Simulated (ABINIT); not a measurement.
**A GW chain in ABINIT: KI (Cmcm)**

Wanted: ground state, empty states, screening and self-energy for KI (Cmcm).

Method: LDA and many-body steps on it, plane waves, in ABINIT 10.8.3.

## Step 1: The structure

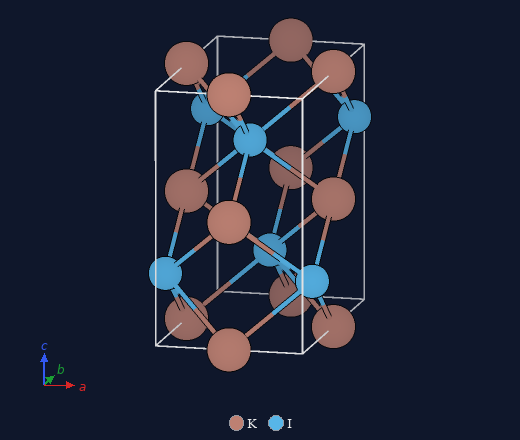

The starting structure, seen slightly off an axis (potassium pink, iodine blue). This picture shows the conventional cell, with its axes. Some periodic images of atoms are drawn too.

The cell and positions are those that the Materials Project relaxed with its own functionals (PBE, PBE+U or r2SCAN), kept fixed. This is not the form that KI usually takes at ambient conditions. Spin-orbit coupling is left out unless a step names it.

## Step 2: Ground state

This step: ABINIT 10.8.3; DFT, LDA, plane waves, norm-conserving pseudopotentials.

The ground-state density comes first.

run.abi reads:

```
acell 3*1.0 Angstrom
rprim 
  2.512660000000 -4.255227000000 0.000000000000
  2.512660000000 4.255227000000 0.000000000000
  0.000000000000 0.000000000000 8.676589000000
ntypat 2
znucl 19 53
natom 4
typat 1 1 2 2
xred 
  0.500000000000 0.500000000000 0.500000000000
  0.500000000000 0.500000000000 0.000000000000
  0.840230000000 0.159770000000 0.250000000000
  0.159770000000 0.840230000000 0.750000000000
pp_dirpath "pseudos"
pseudos "K.upf, I.upf"
ecut 32
ngkpt 6 6 4
nshiftk 1
shiftk 0 0 0
kptopt 1
chksymbreak 0
nband 22
occopt 1
tolvrs 1e-10
nstep 60
prtwf 0
optforces 0
optstress 0
indata_prefix "in"
outdata_prefix "out"
tmpdata_prefix "tmp"
```

Started as:

```sh
> OMP_NUM_THREADS=1 mpirun -n 8 abinit run.abi > log
```

Numbers of over 12 decimals in the logs are rounded to 6 here.

Output:

```text
.Version 10.8.3 of ABINIT. v10.8.2 released Aug 2026.

 Symmetries : space group Cm c m (# 63); Bravais oC (1-face-center ortho.)
================================================================================
 Values of the parameters that define the memory need of the present run
     intxc =       0    ionmov =       0      iscf =       7    lmnmax =       6
     lnmax =       6     mgfft =      90  mpssoang =       3    mqgrid =    4176
     natom =       4  nloc_mem =       1    nspden =       1   nspinor =       1
    nsppol =       1      nsym =       8    n1xccc =    2501    ntypat =       2
    occopt =       1   xclevel =       1
-    mband =          22        mffmem =           1         mkmem =           5
       mpw =       10862          nfft =      207360          nkpt =          39
================================================================================
  Rough estimation (10% accuracy) of disk space for files :
================================================================================

--------------------------------------------------------------------------------
------------- Echo of variables that govern the present computation ------------
--------------------------------------------------------------------------------
 -outvars: echo values of preprocessed input variables --------
            acell      1.8897261259E+00  1.8897261259E+00  1.8897261259E+00 Bohr

      chksymbreak           0
             ecut      3.20000000E+01 Hartree
-          fftalg         312

              ixc       -1012
              kpt      0.00000000E+00  0.00000000E+00  0.00000000E+00
                       1.66666667E-01  0.00000000E+00  0.00000000E+00
                       3.33333333E-01  0.00000000E+00  0.00000000E+00
                       5.00000000E-01  0.00000000E+00  0.00000000E+00
                       1.66666667E-01  1.66666667E-01  0.00000000E+00
                       3.33333333E-01  1.66666667E-01  0.00000000E+00
                       5.00000000E-01  1.66666667E-01  0.00000000E+00
                      -3.33333333E-01  1.66666667E-01  0.00000000E+00
                      -1.66666667E-01  1.66666667E-01  0.00000000E+00
   [... 28 further rows ...]
                      -3.33333333E-01  3.33333333E-01  5.00000000E-01
                       5.00000000E-01  5.00000000E-01  5.00000000E-01
         kptrlatt        6    0    0      0    6    0      0    0    4
          kptrlen      5.60307785E+01
P           mkmem           5
            natom           4
            nband          22
            ngfft          48      48      90
             nkpt          39
            nstep          60
             nsym           8
           ntypat           2
              occ      2.000000  2.000000  2.000000  2.000000  2.000000  2.000000
                       2.000000  2.000000  2.000000  2.000000  2.000000  2.000000
                       2.000000  2.000000  2.000000  2.000000  0.000000  0.000000
                       0.000000  0.000000  0.000000  0.000000
        optforces           0
        optstress           0
            prtwf           0
            rprim      2.5126600000E+00 -4.2552270000E+00  0.0000000000E+00
[...]
spgroup          63

           tolvrs      1.00000000E-10

             xred      5.0000000000E-01  5.0000000000E-01  5.0000000000E-01
[...]
znucl       19.00000   53.00000

================================================================================

 chkinp: Checking input parameters for consistency.

================================================================================
== DATASET  1 ==================================================================
-   mpi_nproc: 8, omp_nthreads: 1 (-1 if OMP is not activated)

--- !DatasetInfo
iteration_state: {dtset: 1, }
dimensions: {natom: 4, nkpt: 39, mband: 22, nsppol: 1, nspinor: 1, nspden: 1, mpw: 10862, }
cutoff_energies: {ecut:  32.0, pawecutdg:  -1.0, }
electrons: {nelect:   3.20000000E+01, charge:   0.00000000E+00, occopt:   1.00000000E+00, tsmear:   1.00000000E-02, }

 Real(R)+Recip(G) space primitive vectors, cartesian coordinates (Bohr,Bohr^-1):
 R(1)=  4.7482392 -8.0412136  0.0000000  G(1)=  0.1053022 -0.0621797  0.0000000
 R(2)=  4.7482392  8.0412136  0.0000000  G(2)=  0.1053022  0.0621797  0.0000000
 R(3)=  0.0000000  0.0000000 16.3963769  G(3)=  0.0000000  0.0000000  0.0609891
 Unit cell volume ucvol=  1.2520800E+03 bohr^3
 Angles (23,13,12)=  9.00000000E+01  9.00000000E+01  1.18877328E+02 degrees

 getcut: wavevector=  0.0000  0.0000  0.0000  ngfft=  48  48  90
         ecut(hartree)=     32.000   => boxcut(ratio)=   2.01887

--- Pseudopotential description ------------------------------------------------
- K Generated using ONCVPSP code by D. R. Hamann
- 19.00000   9.00000  180309                  znucl, zion, pspdat
12 -1012 2 -1 2170                            pspcod,pspxc,lmax,lloc,mmax
     nproj     2     2     2
  pspatm : epsatm=    8.21740868
         --- l  ekb(1:nproj) -->
[...]
pspatm: atomic psp has been read  and splines computed

- I Generated using ONCVPSP code by D. R. Hamann
- 53.00000   7.00000  180309                  znucl, zion, pspdat
12 -1012 2 -1 1182                            pspcod,pspxc,lmax,lloc,mmax
     nproj     2     2     2
  pspatm : epsatm=   17.18700033
         --- l  ekb(1:nproj) -->
[...]
pspatm: atomic psp has been read  and splines computed

   1.62588218E+03                                ecore*ucvol(ha*bohr**3)
--------------------------------------------------------------------------------

_setup2: Arith. and geom. avg. npw (full set) are   10826.757   10826.745

================================================================================

--- !BeginCycle
iteration_state: {dtset: 1, }
solver: {iscf: 7, nstep: 60, nline: 4, wfoptalg: 0, }
tolerances: {tolvrs: 1.00E-10, }

     iter   Etot(hartree)      deltaE(h)  residm     vres2
 ETOT  1  -86.038185833928    -8.604E+01 5.062E-02 8.967E+01
 ETOT  2  -86.081097789943    -4.291E-02 2.921E-03 2.777E+00
 ETOT  3  -86.081316939376    -2.191E-04 2.367E-03 3.158E-01
 ETOT  4  -86.081327376967    -1.044E-05 1.357E-03 5.350E-02
 ETOT  5  -86.081329678394    -2.301E-06 8.152E-04 3.299E-03
 ETOT  6  -86.081329827995    -1.496E-07 4.132E-04 1.625E-04
 ETOT  7  -86.081329835972    -7.978E-09 2.830E-04 2.481E-06
 ETOT  8  -86.081329836370    -3.982E-10 2.464E-04 8.162E-08
 ETOT  9  -86.081329836378    -7.475E-12 1.484E-04 8.026E-09
 ETOT 10  -86.081329836380    -2.089E-12 1.222E-04 4.414E-10
 ETOT 11  -86.081329836377     2.828E-12 9.298E-05 6.737E-11

 At SCF step   11       vres2   =  6.74E-11 < tolvrs=  1.00E-10 =>converged.

--- !ResultsGS
iteration_state: {dtset: 1, }
comment   : Summary of ground state results
lattice_vectors:
- [  4.7482392,  -8.0412136,   0.0000000, ]
- [  4.7482392,   8.0412136,   0.0000000, ]
- [  0.0000000,   0.0000000,  16.3963769, ]
lattice_lengths: [   9.33846,    9.33846,   16.39638, ]
lattice_angles: [ 90.000,  90.000, 118.877, ] # degrees, (23, 13, 12)
lattice_volume:   1.2520800E+03
convergence: {deltae:  2.828E-12, res2:  6.737E-11, residm:  9.298E-05, diffor:  0.000E+00, }
etotal    :  -8.60813298E+01
entropy   :   0.00000000E+00
fermie    :  -8.63614128E-03
cartesian_stress_tensor: null
pressure_GPa: null
xred      :
- [  5.0000E-01,   5.0000E-01,   5.0000E-01,  K]
- [  5.0000E-01,   5.0000E-01,   0.0000E+00,  K]
- [  8.4023E-01,   1.5977E-01,   2.5000E-01,  I]
- [  1.5977E-01,   8.4023E-01,   7.5000E-01,  I]
cartesian_forces: null
force_length_stats: {min: null, max: null, mean: null, }

 Integrated electronic density in atomic spheres:
 ------------------------------------------------
 Atom  Sphere_radius  Integrated_density
[...]
4        2.00000          2.89484478
================================================================================

 ----iterations are completed or convergence reached----

 Mean square residual over all n,k,spin=   64.250E-08; max=  92.977E-06
 reduced coordinates (array xred) for    4 atoms
       0.500000000000      0.500000000000      0.500000000000
       0.500000000000      0.500000000000      0.000000000000
       0.840230000000      0.159770000000      0.250000000000
       0.159770000000      0.840230000000      0.750000000000
 rms dE/dt=  0.0000E+00; max dE/dt=  0.0000E+00; dE/dt below (all hartree)
    1       0.000000000000      0.000000000000      0.000000000000
    2       0.000000000000      0.000000000000      0.000000000000
    3       0.000000000000      0.000000000000      0.000000000000
    4       0.000000000000      0.000000000000      0.000000000000

 cartesian coordinates (angstrom) at end:
    1      2.512660    -0.000000     4.338294
    2      2.512660    -0.000000     0.000000
    3      2.512660    -2.895512     2.169147
    4      2.512660     2.895512     6.507442
 length scales=  1.889726125908  1.889726125908  1.889726125908 bohr
              =  1.000000000000  1.000000000000  1.000000000000 angstroms
 prteigrs : about to open file out_EIG
 Fermi (or HOMO) energy (hartree) =  -0.00864   Average Vxc (hartree)=  -0.27469
 Eigenvalues (hartree) for nkpt=  39  k points:
 kpt#   1, nband= 22, wtk=  0.00694, kpt=  0.0000  0.0000  0.0000 (reduced coord)
  -1.05345   -1.05329   -0.45947   -0.45359   -0.45352   -0.45318   -0.45307   -0.45273
  -0.39980   -0.39164   -0.05973   -0.02049   -0.01822   -0.01622   -0.01102   -0.00864
   0.11582    0.18162    0.19234    0.22678    0.23267    0.23756
 prteigrs : prtvol=0 or 1, do not print more k-points.

--- !EnergyTerms
iteration_state     : {dtset: 1, }
comment             : Components of total free energy in Hartree
kinetic             :  2.67975502329067E+01
hartree             :  1.97521095525232E+01
xc                  : -2.03822565092043E+01
Ewald energy        : -5.37655179196860E+01
psp_core            :  1.29854494970790E+00
local_psp           : -7.24035455671634E+01
non_local_psp       :  1.26217854245391E+01
total_energy        : -8.60813298363770E+01
total_energy_eV     : -2.34239231474534E+03
band_energy         : -1.16297274636418E+01

== END DATASET(S) ==============================================================
================================================================================

 -outvars: echo values of variables after computation  --------
           etotal     -8.6081329836E+01
            nband          22
             nkpt          39
          spgroup          63
 [... the other variables as echoed above ...]

 Calculation completed.
```

It took 78 s on 8 MPI ranks of Arm Neoverse N1, shared host; peak memory 0.97 GiB; 10 min of CPU time.

This step gave:

| Quantity | Value |
| --- | --- |
| total energy | -2342.3923 eV |
| gap | 3.387 eV |
| k of the valence top | 0, 0, 0 |
| k of the conduction bottom | 0, 0, 0 |
| least direct gap | 3.387 eV |

The gap is direct, at Γ.

## Step 3: Empty states on the mesh, 3×3×1 mesh, 150 bands

The sums over transitions need many empty states on a uniform mesh; this step solves for them.

run.abi, as its differences from that of step 2:

```diff
@@ -17,3 +17,3 @@
 ecut 32
-ngkpt 6 6 4
+ngkpt 3 3 1
 nshiftk 1
@@ -22,9 +22,10 @@
 chksymbreak 0
-nband 22
-occopt 1
-tolvrs 1e-10
+iscf -2
+irdden 1
+istwfk *1
+nband 150
+nbdbuf 12
+tolwfr 1e-09
 nstep 60
-prtwf 0
-optforces 0
-optstress 0
+prtvol 0
 indata_prefix "in"
```

Output:

```text
.Version 10.8.3 of ABINIT. v10.8.2 released Aug 2026.

 Symmetries : space group Cm c m (# 63); Bravais oC (1-face-center ortho.)
[... echo of the input left out ...]
== DATASET  1 ==================================================================
-   mpi_nproc: 8, omp_nthreads: 1 (-1 if OMP is not activated)
-    --> not optimal distribution: autoparal keyword recommended in input file <--

--- !DatasetInfo
iteration_state: {dtset: 1, }
dimensions: {natom: 4, nkpt: 4, mband: 150, nsppol: 1, nspinor: 1, nspden: 1, mpw: 10852, }
cutoff_energies: {ecut:  32.0, pawecutdg:  -1.0, }
electrons: {nelect:   3.20000000E+01, charge:   0.00000000E+00, occopt:   1.00000000E+00, tsmear:   1.00000000E-02, }

 Real(R)+Recip(G) space primitive vectors, cartesian coordinates (Bohr,Bohr^-1):
 R(1)=  4.7482392 -8.0412136  0.0000000  G(1)=  0.1053022 -0.0621797  0.0000000
 R(2)=  4.7482392  8.0412136  0.0000000  G(2)=  0.1053022  0.0621797  0.0000000
 R(3)=  0.0000000  0.0000000 16.3963769  G(3)=  0.0000000  0.0000000  0.0609891
 Unit cell volume ucvol=  1.2520800E+03 bohr^3
 Angles (23,13,12)=  9.00000000E+01  9.00000000E+01  1.18877328E+02 degrees

 getcut: wavevector=  0.0000  0.0000  0.0000  ngfft=  48  48  90
         ecut(hartree)=     32.000   => boxcut(ratio)=   2.01887

--- Pseudopotential description ------------------------------------------------
- K Generated using ONCVPSP code by D. R. Hamann
- 19.00000   9.00000  180309                  znucl, zion, pspdat
12 -1012 2 -1 2170                            pspcod,pspxc,lmax,lloc,mmax
     nproj     2     2     2
  pspatm : epsatm=    8.21740868
         --- l  ekb(1:nproj) -->
             0   10.940065    0.829722
             1    4.437415    0.568178
             2   -3.386874   -1.066382
 pspatm: atomic psp has been read  and splines computed

- I Generated using ONCVPSP code by D. R. Hamann
- 53.00000   7.00000  180309                  znucl, zion, pspdat
12 -1012 2 -1 1182                            pspcod,pspxc,lmax,lloc,mmax
     nproj     2     2     2
  pspatm : epsatm=   17.18700033
         --- l  ekb(1:nproj) -->
[...]
pspatm: atomic psp has been read  and splines computed

--------------------------------------------------------------------------------

================================================================================
 prteigrs : about to open file out_EIG
 Non-SCF case, kpt    1 (  0.00000  0.00000  0.00000), residuals and eigenvalues=
  7.31E-10  9.19E-10  2.71E-10  2.94E-10  2.09E-10  7.78E-10  9.71E-10  5.45E-10
  3.90E-10  4.13E-10  7.67E-10  7.13E-10  6.15E-10  5.96E-10  5.30E-10  6.08E-10
  7.02E-10  4.01E-10  3.93E-10  3.22E-10  2.66E-10  2.11E-10  1.80E-10  9.27E-10
[...]
1.69E-06  5.89E-05  7.00E-05  1.76E-05  5.26E-05  3.35E-04
 -1.0535E+00 -1.0533E+00 -4.5947E-01 -4.5359E-01 -4.5352E-01 -4.5318E-01
 -4.5307E-01 -4.5273E-01 -3.9980E-01 -3.9164E-01 -5.9727E-02 -2.0488E-02
[...]
1.5571E+00  1.5634E+00  1.5639E+00  1.5727E+00  1.5748E+00  1.5868E+00
 prteigrs : prtvol=0 or 1, do not print more k-points.

--- !ResultsGS
iteration_state: {dtset: 1, }
comment   : Summary of ground state results
lattice_vectors:
- [  4.7482392,  -8.0412136,   0.0000000, ]
- [  4.7482392,   8.0412136,   0.0000000, ]
- [  0.0000000,   0.0000000,  16.3963769, ]
lattice_lengths: [   9.33846,    9.33846,   16.39638, ]
lattice_angles: [ 90.000,  90.000, 118.877, ] # degrees, (23, 13, 12)
lattice_volume:   1.2520800E+03
convergence: {deltae:  0.000E+00, res2:  0.000E+00, residm:  9.969E-10, diffor:  0.000E+00, }
etotal    :  -8.60813298E+01
entropy   :   0.00000000E+00
fermie    :  -8.63614128E-03
cartesian_stress_tensor: null
pressure_GPa: null
xred      :
- [  5.0000E-01,   5.0000E-01,   5.0000E-01,  K]
- [  5.0000E-01,   5.0000E-01,   0.0000E+00,  K]
- [  8.4023E-01,   1.5977E-01,   2.5000E-01,  I]
- [  1.5977E-01,   8.4023E-01,   7.5000E-01,  I]
cartesian_forces: null
force_length_stats: {min: null, max: null, mean: null, }

 Integrated electronic density in atomic spheres:
 ------------------------------------------------
 Atom  Sphere_radius  Integrated_density
[...]
================================================================================

 ----iterations are completed or convergence reached----

 Mean square residual over all n,k,spin=   52.491E-11; max=  99.686E-11
 reduced coordinates (array xred) for    4 atoms
[...]
0.840230000000      0.159770000000      0.250000000000
       0.159770000000      0.840230000000      0.750000000000

 cartesian coordinates (angstrom) at end:
    1      2.512660    -0.000000     4.338294
    2      2.512660    -0.000000     0.000000
    3      2.512660    -2.895512     2.169147
    4      2.512660     2.895512     6.507442
 length scales=  1.889726125908  1.889726125908  1.889726125908 bohr
              =  1.000000000000  1.000000000000  1.000000000000 angstroms
 prteigrs : about to open file out_EIG
 Eigenvalues (hartree) for nkpt=   4  k points:
 kpt#   1, nband=150, wtk=  0.11111, kpt=  0.0000  0.0000  0.0000 (reduced coord)
[...]
1.36322    1.37123    1.38207    1.38621    1.38750    1.39903    1.40238    1.40665
   1.41844    1.46557    1.46965    1.48083    1.51034    1.52533    1.52798    1.54982
   1.55705    1.56345    1.56391    1.57267    1.57484    1.58676
 prteigrs : prtvol=0 or 1, do not print more k-points.

== END DATASET(S) ==============================================================
================================================================================

 -outvars: echo values of variables after computation  --------
            nband         150
             nkpt           4
          spgroup          63
 [... the other variables as echoed above ...]

 Calculation completed.
```

The job ended after 1.7 min (8 MPI ranks; peak memory 0.77 GiB; 13 min of CPU time).

Numbers from this step:

| Property | Result |
| --- | --- |
| gap | 3.387 eV |
| k of the valence top | 0, 0, 0 |
| k of the conduction bottom | 0, 0, 0 |
| least direct gap | 3.387 eV |
| k points computed | 4 |
| lowest point of the top converged band, above the valence top | 40.12 eV |

On this mesh the gap is 3.387 eV.

[end of part 1 of 2]

[Paths, hosts, dates, memory and timing lines, banners, echoed tables and standing remarks are left out of the program output.]

[Logs are printed without paths, hosts, clocks, repeated set-up lines and the standing remarks that a program may print on its own settings, such as how far it seeks lower states.]

[Runs of the session that timed out or met a known fault of the program may be left out.]

[Hosts, paths, dates, database ids (printed as entryN), source tags and the programs' standing remarks are cut or masked in the printed files.]

[G0W0 gaps are taken among the corrected bands and points alone; a level outside them can change the order at an edge.]

[Where the unnamed code stands beside ABINIT at settings called matched, ABINIT's density can come from a denser mesh and the files from another edition; pairs whose starting gaps differed by over 0.03 eV were left out, so agreement reads better than it is.]
